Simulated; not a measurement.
# Structure of ZnO

ZnO, hexagonal, space group P6₃/mmc (No. 194); a = 3.240 Å and c = 6.261 Å. The picture shows the structure after relaxing cell and atoms with PBEsol.

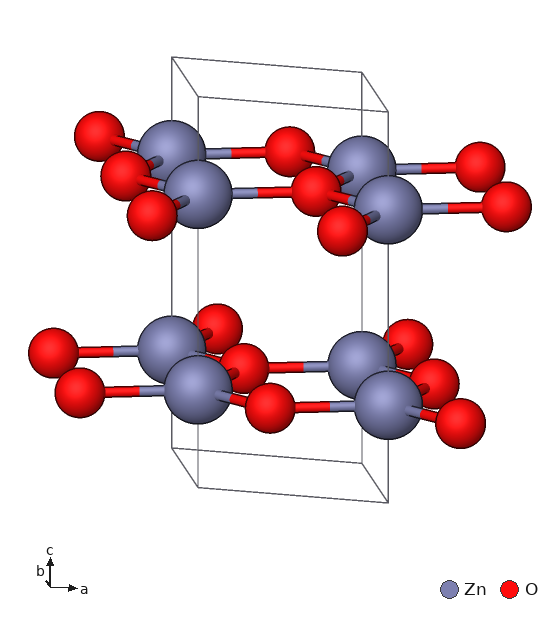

The frame is the conventional cell. Atoms beyond the cell are drawn where they complete the neighbours of those inside.

**By how many O atoms is Zn surrounded, and in which shape?** Three O, in a flat triangle, 1.87 Å away.

**And seen from O: to which atoms is it bound?** To three Zn.

**Which formula do these two numbers give?** Each Zn has 3 bonds to O and each O has 3 to Zn, so there is 3/3 = 1 O for each Zn: ZnO.

ZnO normally takes another structure (P6₃mc).

Measured cost: 5.5 s on 8 threads of Arm Neoverse V2, shared host (cell relaxation, PBEsol, ZnO, 4 atoms, k-mesh 9×9×4, cutoff 600 eV).
